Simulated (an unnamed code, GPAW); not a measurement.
# Optical response of a layer of WS2 (model structure)

Aim: how much light one layer of WS2 (model structure) absorbs, and at which energies. The structure is a model built here, which may or may not match a known phase. The cell is first relaxed with the unnamed code.

Method: DFT, LDA, plane-wave PAW (GPAW data sets), scalar-relativistic, RPA, optical limit, in GPAW 26.7.0.

### 1. The structure

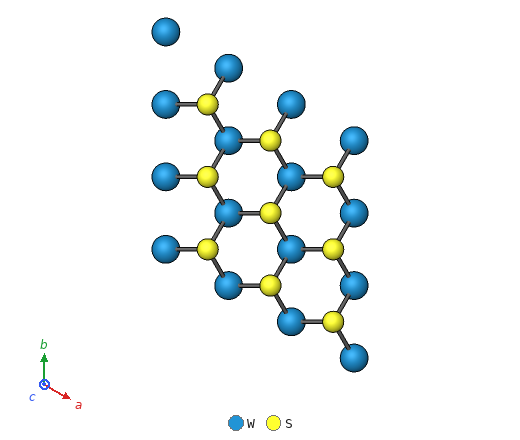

Start, viewed from above; tungsten blue, sulfur yellow. 3×3×1 cells are drawn. Bonds to atoms that aren't drawn are left out. Some periodic images of atoms are drawn too.

The cell holds 3 atoms: 1 W and 2 S. Its edges and angles: a = 3.232 Å, b = 3.232 Å, c = 30.184 Å, α = 90.0°, β = 90.0°, γ = 120.0°. All Mo replaced by W in a single layer of MoS2. Vacuum lies along c. The height across the vacuum is the one that the program set for its solve, not the one typed.

### 2. Relaxation

Spectra hang on bond lengths, so the cell is first brought to its minimum.

This step: DFT, LDA, plane-wave PAW, default files, scalar-relativistic, relaxation (unnamed code).

File input.yaml:

```yaml
crystal:
  lattice:
    - [3.2316835169, 0.0, 0.0]
    - [-1.6158417585, 2.7987200227, 0.0]
    - [0.0, 0.0, 19.130296]
  atoms:
    - { symbol: W, position: [0.0, 0.0, 0.5] }
    - { symbol: S, position: [0.6666666667, 0.3333333333, 0.41656653] }
    - { symbol: S, position: [0.6666666667, 0.3333333333, 0.58343347] }
  periodic: [true, true, false]
kpoints:
  mp_grid: { grid: [8, 8, 1] }
scf:
  occupations: { method: fermi_dirac, width: 0.05 }
hamiltonian:
  xc: lda
output:
  forces: true
  stress: true
relax:
  f_tol: 0.02
  max_steps: 50
  cell: {}
```

Run with:

```sh
$ dft run input.yaml --threads 1 --pin off --max-ram 4096MiB --backend cpu --events-out ev --progress --plain --runs-dir out
```

Numbers of over 12 decimals in the logs are rounded to 6 here.

The program printed:

```text
Warning: crystal.periodic: the lattice vector that does not repeat stood 0.000° off the slab's normal, 19.130 Å along it as the deck builds it. The run solves the slab on a vector along the normal, 30.184 Å long, with every atom where it was (on the deck's vector they left 15.94 Å outside them, and the widest stretch free of ions among them is 1.60 Å). A fractional position that the run reports is one of the run's ce [...]
crystal.periodic: the lattice vector that does not repeat stood 0.000° off the slab's normal, 19.130 Å along it as the deck builds it. The run solves the slab on a vector along the normal, 30.184 Å long, with every atom where it was (on the deck's vector they left 15.94 Å outside them, and the widest stretch free of ions among them is 1.60 Å). A fractional position that the run reports is one of the run's cell, which [...]
Engine: dft, x86_64-unknown-linux-gnu
Pseudopotentials: kind: paw
Pseudopotential: W, paw, valence charge 14, recommended cutoff 420 eV (normal), W.paw
Pseudopotential: S, paw, valence charge 6, recommended cutoff 420 eV (normal), S.paw
Functional definition: SPW92
  exchange = slater_x
  correlation = pw_c
Crystal: 3 atoms, lattice volume = 273.005 Å³
Basis set: ecut = 420 eV, 5453 PW (Γ)
Bands: 17, of which v1, the nominal top of the filled ones, is band 13 counted from 1 (12 counted from 0)
Symmetry: 12 space group operations
Space group: P-6m2 (ITA 187), of the structure as read, at distance tolerance 6.5e-5 Å
k-points: 10 of 64 (time reversal used)
Non-local potential: W, projectors of the file, l = 0: 3, l = 1: 2, l = 2: 2, l = 3: 1
Non-local potential: S, projectors of the file, l = 0: 2, l = 1: 2, l = 2: 2
PAW form: soft (Blöchl's): semilocal exchange-correlation on the pseudo side does not see the compensation charge
PAW frozen core: W, regenerated for the run's functional, and the local potential with it (the file was generated under x = pbe(κ = 0.804, μ = 0.219515), c = pbe(β = 0.066725))
PAW frozen core: S, regenerated for the run's functional, and the local potential with it (the file was generated under x = pbe(κ = 0.804, μ = 0.219515), c = pbe(β = 0.066725))
PAW one-centre angular grid: W, 590 points (default); XC on 64 Gauss nodes
PAW one-centre angular grid: S, 110 points (default); XC on 64 Gauss nodes
Initial density: superposition of atomic densities (neutral atoms: chi_scale 0, normalization atom), corrected by the library's trained network
Initial wavefunctions: pseudopotential atomic-orbital guess
Functional: x = slater, c = lda
SCF iter   1: F=—  HF=-11871.385267 eV  |F-HF|=—  |Δ(HF+E_count)|=         —  Δρ=4.79e-3  dr2=1.36e-1  ethr=1.77e-3  ⟨swp⟩=14.3  Hψ=1693  notcnv=0
preconditioner: auto → none  [insulator: Δε(μ)=1.890 eV  Ē_g=8.244 eV  σ=0.050 eV  W_gap=1.00  n_scr=16 (ndim 8)  ℏωp=9.5 eV  f_vac=0.765  D(μ)=0.00/eV (n_scr^D=0)  ε∞_Penn≈2.3]
SCF iter   2: F=—  HF=-11871.452795 eV  |F-HF|=—  |Δ(HF+E_count)|=   6.75e-2  Δρ=7.28e-3  dr2=5.43e-1  ethr=5.24e-4  ⟨swp⟩=4.7  Hψ=528  notcnv=0  recentre
SCF iter   3: F=—  HF=-11871.369199 eV  |F-HF|=—  |Δ(HF+E_count)|=   8.36e-2  Δρ=1.86e-3  dr2=5.55e-3  ethr=5.24e-4  ⟨swp⟩=3.4  Hψ=348  notcnv=0
SCF iter   4: F=—  HF=-11871.370722 eV  |F-HF|=—  |Δ(HF+E_count)|=   1.52e-3  Δρ=4.07e-4  dr2=5.63e-4  ethr=2.13e-5  ⟨swp⟩=3.6  Hψ=475  notcnv=0
SCF iter   5: F=—  HF=-11871.370655 eV  |F-HF|=—  |Δ(HF+E_count)|=   6.71e-5  Δρ=1.48e-4  dr2=5.73e-5  ethr=2.17e-6  ⟨swp⟩=2.8  Hψ=304  notcnv=0
SCF iter   6: F=—  HF=-11871.370637 eV  |F-HF|=—  |Δ(HF+E_count)|=   1.80e-5  Δρ=3.46e-5  dr2=4.50e-6  ethr=2.20e-7  ⟨swp⟩=3.1  Hψ=373  notcnv=0
SCF iter   7: F=—  HF=-11871.370637 eV  |F-HF|=—  |Δ(HF+E_count)|=   4.96e-7  Δρ=1.08e-5  dr2=3.74e-7  ethr=1.73e-8  ⟨swp⟩=3.0  Hψ=309  notcnv=0
SCF iter   8: F=-11871.370637 eV  HF=-11871.370637 eV  |F-HF|=1.88e-8  |Δ(HF+E_count)|=   5.29e-8  Δρ=2.80e-6  dr2=2.36e-8  ethr=3.85e-10  ⟨swp⟩=8.3  Hψ=910  notcnv=0
SCF 1 converged in 8 iterations: F = -11871.370637 eV  dr2 = 2.36e-8
  greatest PAW one-centre occupation: 1.000 electrons in one spin orbital (limit 2), on the W atom at site 0 (counted from 0), in its partial waves of l = 0
relax step   1: F+E_penalty+E_count = -11871.37063705 eV  Δ(F+E_penalty+E_count) = +0.000e0 eV  max|allowed force component| = 1.360e0 eV/Å  Δτ_max = 0.0000 Å  P = -8.264 N/m  Ω = 273.005 Å³  fix = [c, alpha, beta]  reactions: c +0.000 N/m  (8 SCF iters, dr2 threshold 1.00e-7 eV, accepted)
Crystal: 3 atoms, lattice volume = 252.420 Å³
Basis set: ecut = 420 eV, 4925 PW (Γ)
Initial density: handed on by an earlier stage of this run
Initial wavefunctions: those handed on with the density
iter 1 solved again at ethr=7.43e-4 eV; its pass at ethr=3.10e-3 eV (dr2=1.93e-1 eV) is discarded
SCF iter   1: F=—  HF=-11871.592520 eV  |F-HF|=—  |Δ(HF+E_count)|=         —  Δρ=4.72e-3  dr2=1.96e-1  ethr=7.43e-4  ⟨swp⟩=2.3  Hψ=1820  notcnv=0
preconditioner: auto → none  [insulator: Δε(μ)=2.206 eV  Ē_g=9.050 eV  σ=0.050 eV  W_gap=1.00  n_scr=16 (ndim 8)  ℏωp=9.9 eV  f_vac=0.768  D(μ)=0.00/eV (n_scr^D=0)  ε∞_Penn≈2.2]
SCF iter   2: F=—  HF=-11871.652360 eV  |F-HF|=—  |Δ(HF+E_count)|=   5.98e-2  Δρ=7.46e-3  dr2=5.68e-1  ethr=7.43e-4  ⟨swp⟩=5.1  Hψ=485  notcnv=0  recentre
SCF iter   3: F=—  HF=-11871.556917 eV  |F-HF|=—  |Δ(HF+E_count)|=   9.54e-2  Δρ=1.45e-3  dr2=7.77e-3  ethr=7.43e-4  ⟨swp⟩=4.4  Hψ=469  notcnv=0
SCF iter   4: F=—  HF=-11871.555479 eV  |F-HF|=—  |Δ(HF+E_count)|=   1.44e-3  Δρ=4.30e-4  dr2=4.61e-4  ethr=2.99e-5  ⟨swp⟩=3.6  Hψ=394  notcnv=0
SCF iter   5: F=—  HF=-11871.555416 eV  |F-HF|=—  |Δ(HF+E_count)|=   6.35e-5  Δρ=1.19e-4  dr2=2.37e-5  ethr=1.77e-6  ⟨swp⟩=3.3  Hψ=369  notcnv=0
SCF iter   6: F=—  HF=-11871.555400 eV  |F-HF|=—  |Δ(HF+E_count)|=   1.53e-5  Δρ=4.64e-5  dr2=1.90e-6  ethr=9.11e-8  ⟨swp⟩=3.6  Hψ=360  notcnv=0
SCF iter   7: F=-11871.555401 eV  HF=-11871.555401 eV  |F-HF|=1.95e-8  |Δ(HF+E_count)|=   1.53e-7  Δρ=6.21e-6  dr2=5.32e-8  ethr=1.15e-9  ⟨swp⟩=8.6  Hψ=952  notcnv=0
SCF 2 converged in 7 iterations: F = -11871.555401 eV  dr2 = 5.32e-8
relax step   2: F+E_penalty+E_count = -11871.55540062 eV  Δ(F+E_penalty+E_count) = -1.848e-1 eV  max|allowed force component| = 7.476e-1 eV/Å  Δτ_max = 0.0629 Å  P = +2.824 N/m  Ω = 252.420 Å³  energy of the carried Pulay correction = +5.888e-4 eV  fix = [c, alpha, beta]  reactions: c +0.000 N/m  (7 SCF iters, dr2 threshold 3.00e-7 eV, accepted)
Crystal: 3 atoms, lattice volume = 254.634 Å³
Basis set: ecut = 420 eV, 4949 PW (Γ)
iter 1 solved again at ethr=7.02e-5 eV; its pass at ethr=3.10e-3 eV (dr2=1.83e-2 eV) is discarded
SCF iter   1: F=—  HF=-11871.585392 eV  |F-HF|=—  |Δ(HF+E_count)|=         —  Δρ=1.80e-3  dr2=1.73e-2  ethr=7.02e-5  ⟨swp⟩=2.4  Hψ=1609  notcnv=0
preconditioner: auto → none  [insulator: Δε(μ)=2.299 eV  Ē_g=8.898 eV  σ=0.050 eV  W_gap=1.00  n_scr=16 (ndim 8)  ℏωp=9.9 eV  f_vac=0.766  D(μ)=0.00/eV (n_scr^D=0)  ε∞_Penn≈2.2]
SCF iter   2: F=—  HF=-11871.590375 eV  |F-HF|=—  |Δ(HF+E_count)|=   4.98e-3  Δρ=2.27e-3  dr2=5.31e-2  ethr=6.67e-5  ⟨swp⟩=3.8  Hψ=415  notcnv=0  recentre
SCF iter   3: F=—  HF=-11871.582256 eV  |F-HF|=—  |Δ(HF+E_count)|=   8.12e-3  Δρ=7.88e-4  dr2=1.99e-3  ethr=6.67e-5  ⟨swp⟩=3.1  Hψ=383  notcnv=0
SCF iter   4: F=—  HF=-11871.581887 eV  |F-HF|=—  |Δ(HF+E_count)|=   3.69e-4  Δρ=1.99e-4  dr2=1.07e-4  ethr=7.65e-6  ⟨swp⟩=2.9  Hψ=359  notcnv=0
SCF iter   5: F=—  HF=-11871.581853 eV  |F-HF|=—  |Δ(HF+E_count)|=   3.36e-5  Δρ=9.08e-5  dr2=1.24e-5  ethr=4.10e-7  ⟨swp⟩=3.4  Hψ=327  notcnv=0
SCF iter   6: F=—  HF=-11871.581851 eV  |F-HF|=—  |Δ(HF+E_count)|=   2.68e-6  Δρ=2.36e-5  dr2=1.31e-6  ethr=4.75e-8  ⟨swp⟩=3.3  Hψ=385  notcnv=0
SCF iter   7: F=-11871.581850 eV  HF=-11871.581850 eV  |F-HF|=5.47e-8  |Δ(HF+E_count)|=   2.88e-7  Δρ=4.22e-6  dr2=6.04e-8  ethr=1.15e-9  ⟨swp⟩=8.3  Hψ=944  notcnv=0
SCF 3 converged in 7 iterations: F = -11871.581850 eV  dr2 = 6.04e-8
relax step   3: F+E_penalty+E_count = -11871.58185038 eV  Δ(F+E_penalty+E_count) = -2.645e-2 eV  max|allowed force component| = 1.868e-1 eV/Å  Δτ_max = 0.0379 Å  P = -0.143 N/m  Ω = 254.634 Å³  energy of the carried Pulay correction = +5.233e-4 eV  fix = [c, alpha, beta]  reactions: c +0.000 N/m  (7 SCF iters, dr2 threshold 3.00e-7 eV, accepted)
[...]
relax step   4: F+E_penalty+E_count = -11871.58358531 eV  Δ(F+E_penalty+E_count) = -1.735e-3 eV  max|allowed force component| = 3.367e-3 eV/Å  Δτ_max = 0.0120 Å  P = -0.198 N/m  Ω = 255.895 Å³  energy of the carried Pulay correction = +4.862e-4 eV  fix = [c, alpha, beta]  reactions: c +0.000 N/m  (5 SCF iters, dr2 threshold 3.00e-7 eV, accepted)
[...]
relax step   5: F+E_penalty+E_count = -11871.58371852 eV  Δ(F+E_penalty+E_count) = -1.332e-4 eV  max|allowed force component| = 8.688e-4 eV/Å  Δτ_max = 0.0014 Å  P = +0.009 N/m  Ω = 255.328 Å³  energy of the carried Pulay correction = +5.029e-4 eV  fix = [c, alpha, beta]  reactions: c +0.000 N/m  (5 SCF iters, dr2 threshold 5.63e-8 eV, accepted)
Initial wavefunctions: pseudopotential atomic-orbital guess (no wavefunctions were taken with the density)
iter 1 solved again at ethr=2.66e-7 eV; its pass at ethr=3.10e-3 eV (dr2=6.92e-5 eV) is discarded
SCF iter   1: F=—  HF=-11871.583242 eV  |F-HF|=—  |Δ(HF+E_count)|=         —  Δρ=3.63e-5  dr2=4.37e-7  ethr=2.66e-7  ⟨swp⟩=6.6  Hψ=2637  notcnv=0
preconditioner: auto → none  [insulator: Δε(μ)=2.329 eV  Ē_g=8.905 eV  σ=0.050 eV  W_gap=1.00  n_scr=16 (ndim 8)  ℏωp=9.9 eV  f_vac=0.767  D(μ)=0.00/eV (n_scr^D=0)  ε∞_Penn≈2.2]
SCF iter   2: F=—  HF=-11871.583237 eV  |F-HF|=—  |Δ(HF+E_count)|=   5.07e-6  Δρ=1.80e-5  dr2=1.68e-7  ethr=1.68e-9  ⟨swp⟩=3.8  Hψ=436  notcnv=0
SCF iter   3: F=—  HF=-11871.583237 eV  |F-HF|=—  |Δ(HF+E_count)|=   1.01e-7  Δρ=9.64e-6  dr2=5.71e-7  ethr=6.46e-10  ⟨swp⟩=3.6  Hψ=358  notcnv=0  recentre
SCF iter   4: F=—  HF=-11871.583237 eV  |F-HF|=—  |Δ(HF+E_count)|=   8.42e-8  Δρ=9.17e-7  dr2=7.49e-10  ethr=6.46e-10  ⟨swp⟩=2.5  Hψ=304  notcnv=0
SCF iter   5: F=—  HF=-11871.583237 eV  |F-HF|=—  |Δ(HF+E_count)|=  4.73e-11  Δρ=3.92e-7  dr2=1.13e-10  ethr=2.88e-12  ⟨swp⟩=4.3  Hψ=454  notcnv=0
SCF iter   6: F=-11871.583237 eV  HF=-11871.583237 eV  |F-HF|=7.28e-12  |Δ(HF+E_count)|=  2.18e-11  Δρ=5.91e-8  dr2=1.92e-12  ethr=1.00e-12  ⟨swp⟩=11.8  Hψ=1332  notcnv=0
SCF 6 converged in 6 iterations: F = -11871.583237 eV  dr2 = 1.92e-12
relax step   6: F+E_penalty+E_count = -11871.58323675 eV  Δ(F+E_penalty+E_count) = +4.818e-4 eV  max|allowed force component| = 1.087e-3 eV/Å  Δτ_max = 0.0000 Å  P = +0.008 N/m  Ω = 255.328 Å³  fix = [c, alpha, beta]  reactions: c +0.000 N/m  stress off target by 7.58e-3 N/m on what of the cell is left free  SCF on the basis re-selected at this cell (its energy is not comparable with the rows above)  (6 SCF iters)
basis re-selected at this cell: Δ(F+E_penalty+E_count) = +4.818e-4 eV, ΔP = -0.001 N/m vs the last step (what re-selecting the basis moved, of the pressure what is left beyond the Pulay correction that the steps carried, after the strain that the cell walked since its last selection, with what the two solves' SCF thresholds leave and, on support functions, any second-order correction that the steps lacked; it is no m [...]
SCF converged after 6 iterations
Free energy (F): -11871.583237 eV
Harris-Foulkes:  -11871.583237 eV  (|F-HF|=7.28e-12)
Internal energy: -11871.583237 eV  (E = F + TS)
E sigma→0 (E₀):  -11871.583237 eV
Fermi energy:    -4.968959 eV
--- Per-component energies (eV) ---
  E_band       = -628.362618
  E_kinetic    = 669.992742
  E_local      = -45828.673988  (includes V_loc(G=0)·N_el)
  E_nonlocal   = 65.256213
  E_hartree    = 22511.751399
  E_xc         = -459.456085
  E_vxc        = -416.839769  (∫ρ·V_xc dr)
  E_paw        = -9447.479996  (= ΣΔE_a)
  E_vpaw       = -141.600524  (= ΣTr[D̂ρ^β])
  E_aug_tail   = -0.000067  (compensation charges beyond the density's cutoff)
  E_ewald      = 20616.436998
  E_core_change = 0.589548  (= ΣΔE_core)
  E_smearing   = -0.000000  (= −TS)
  E_closure    = 0.000000  (closes the sum)
  Σ components = -11871.583237   (vs F -11871.583237, Δ=0.00e0)
--- Forces (eV/Å), atoms counted from 1 ---
  atom   1  W     -0.00000000     0.00000000    -0.00000000
  atom   2  S     -0.00000000     0.00000000    -0.00108736
  atom   3  S     -0.00000000    -0.00000000     0.00108736
  max |Σ_I F_I| component: 5.09e-17 eV/Å
--- 2D stress c σ (N/m, compression-positive) ---
        0.007580       0.000000       0.000000
        0.000000       0.007580       0.000000
        0.000000       0.000000       0.000000
  P = ½ c Tr σ = 0.0076 N/m
--- Relaxed structure (5 steps of the walk, 5 accepted, 1 SCFs on fresh bases) ---
  F+E_penalty+E_count = -11871.58323675 eV   max|allowed force component| = 1.087e-3 eV/Å   (the final SCF, on the basis selected at the relaxed cell)
  cell:  # Å, volume = 255.3282 Å³
    - [3.125306, 2.7917341248905427e-11, 0.0]
    - [-1.562653, 2.706595, 0.0]
    - [0.0, 0.0, 30.184428]
  atoms:
    - { symbol: W, position: [3.2895497025451866e-17, 4.111937129797065e-18, 0.316890] }
    - { symbol: S, position: [0.666667, 0.333333, 0.265193] }
    - { symbol: S, position: [0.666667, 0.333333, 0.368588] }
```

It took 12 s on 1 thread of Intel Xeon 6975P-C (Granite Rapids), shared host; peak memory 0.45 GiB.

With the open boundary the program solves in a cell lengthened to 30.2 Å along the normal; volumes below are of that cell.

The steps of the relaxation:

```
step  energy less that of the first step (eV)  largest force component (eV/Å)  volume (Å³)
   1                                   0.0000                          1.3604       273.01
   2                                  -0.1848                          0.7476       252.42
   3                                  -0.2112                          0.1868       254.63
   4                                  -0.2129                          0.0034       255.90
   5                                  -0.2131                          0.0009       255.33
  6*                                  -0.2126                          0.0011       255.33
```

Relaxation steps marked * repeat the geometry before them on a plane-wave basis chosen anew for their cell, so energy and pressure can jump there.

Forces are held to the 12 operations that the run works with; a distortion that breaks them can't arise in this run.

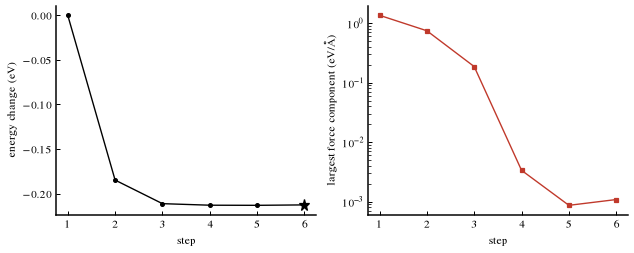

Energy and largest force along the relaxation. Stars mark steps on a basis chosen anew.

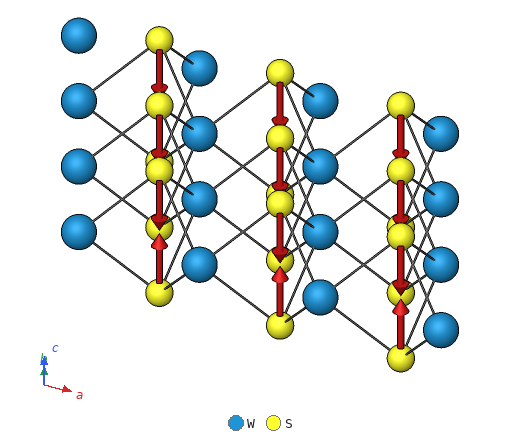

Displacements in the relaxation, exaggerated, measured against the changing cell; the longest in the cell stands for 0.04 Å. Bonds to atoms that aren't drawn are left out. 3×3×1 cells are drawn. Some periodic images of atoms are drawn too.

```
cell as run  before  after  change
      a (Å)   3.232  3.125  -3.3 %
      b (Å)   3.232  3.125  -3.3 %
```

The atoms that moved most (Å, along periodic axes as changes of fractional coordinates times the final cell, across vacuum about the mean position):

```
atom     dx     dy      dz  length
  S2  0.000  0.000   0.036   0.036
  S3  0.000  0.000  -0.036   0.036
```

Final coordinates:

```cif
data_structure
_symmetry_space_group_name_H-M 'P 1'
_symmetry_Int_Tables_number 1
_cell_length_a 3.1253
_cell_length_b 3.1253
_cell_length_c 30.1844
_cell_angle_alpha 90.000
_cell_angle_beta 90.000
_cell_angle_gamma 120.000
_cell_volume 255.33
loop_
_atom_site_label
_atom_site_type_symbol
_atom_site_fract_x
_atom_site_fract_y
_atom_site_fract_z
_atom_site_occupancy
W1 W 0.00000 0.00000 0.31689 1
S2 S 0.66667 0.33333 0.26519 1
S3 S 0.66667 0.33333 0.36859 1
```

The relaxation ends with a largest force component of 0.0011 eV/Å.

[end of part 1 of 2]

[Machine, clock and banner lines and Python warnings are left out of the logs.]

[Logs are printed without paths, hosts, clocks, repeated set-up lines and the standing remarks that a program may print on its own settings, such as how far it seeks lower states.]

[Hosts, paths, dates, database ids (printed as entryN), source tags and the programs' standing remarks are cut or masked in the printed files.]
